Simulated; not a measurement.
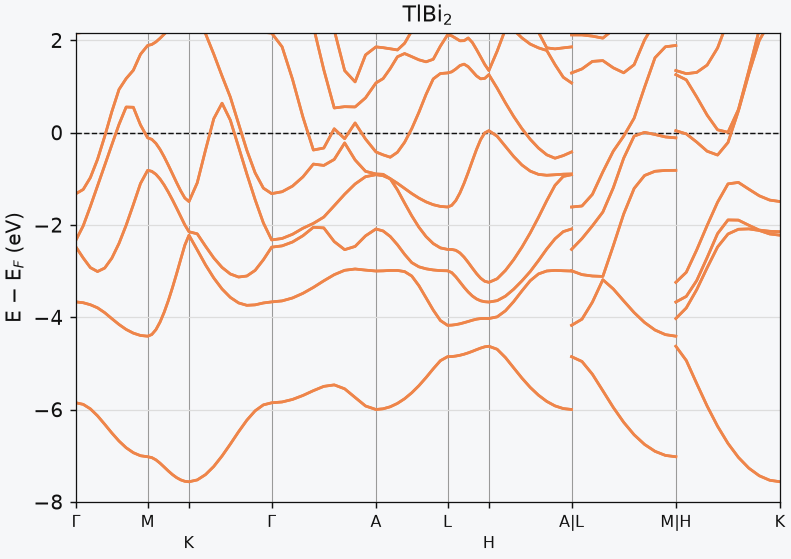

Write a caption that states what the plot shows.

Band structure of TlBi2, space group P6/mmm, 3 atoms in the cell, TlBi2 type. Level of theory: DFT PBE, spin-orbit coupling, plane waves, PAW, 6×6×8 k mesh, 420 eV cutoff, Gaussian smearing of 0.05 eV. Energies are counted from the Fermi level.

A metal: 6 spinor bands cross the Fermi level along this path (the two partners of a degenerate pair count as two). At M the nearest levels lie 0.11 eV below and 1.89 eV above the Fermi level.

The PBE single point with spin-orbit coupling behind this took 17 s of wall time on 4 threads of AMD EPYC 9R45 (Zen 5). Shared host; development build.
